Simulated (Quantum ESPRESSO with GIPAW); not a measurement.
# Parts of the ¹⁷O shielding in ScHO₂

ScHO₂ in the orthorhombic space group Cmc2₁. The magnetic shielding tensors come from a GIPAW calculation (PBEsol, Quantum ESPRESSO), after the atoms had been relaxed in the given cell. The method adds up four parts: the currents of the core electrons, of the valence electrons as smooth waves, and two corrections for what these waves miss close to the nucleus, one diamagnetic and one paramagnetic.

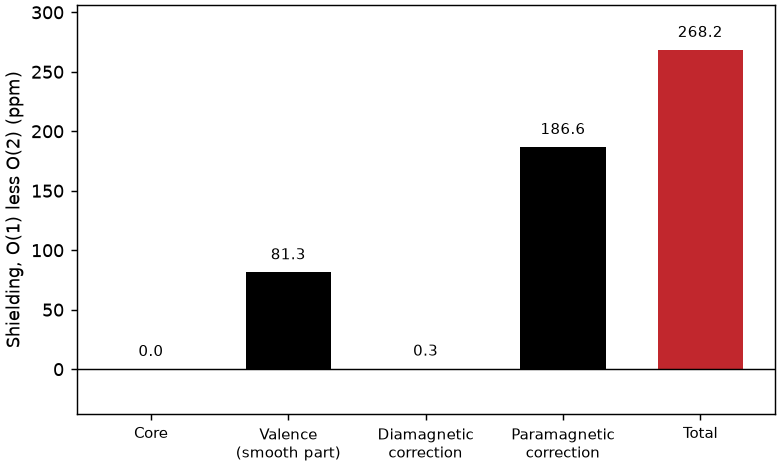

| site | neighbours | core | valence | diamagnetic corr. | paramagnetic corr. | shielding (ppm) |
| --- | --- | --- | --- | --- | --- | --- |
| O(2) | four Sc at 2.08 to 2.14 Å | 270.5 | −64.1 | 17.6 | −426.2 | −202.2 |
| O(1) | the oxygen of a hydroxyl group | 270.5 | 17.3 | 17.9 | −239.6 | 66.1 |

O(1) is shielded by 268.2 ppm more than O(2). Most of this, 186.6 ppm, comes from the paramagnetic correction. The core part is that of the free atom and so the same on both. The paramagnetic part depends on how easily the field mixes filled with empty states around the atom, which is where neighbours and bonds tell. The structure is taken as given: this run doesn't tell whether it is the form that the compound takes at room conditions.

Measured cost of this study's runs, whether or not they are used above (PBEsol, ScHO2, 8 atoms, k-mesh 6×6×5, cutoff 60 Ry), all on 4 MPI ranks of Intel Xeon 6975P-C (Granite Rapids), shared host:

| program | run | wall time |
| --- | --- | --- |
| Quantum ESPRESSO's pw.x | SCF | 3.1 min |
| Quantum ESPRESSO's gipaw.x | NMR shieldings | 10 min |

Each time is that of one step. Some steps read the files of earlier runs, which need not all be listed here.

[This study's Quantum ESPRESSO runs used a patched development version (8.0dev).]
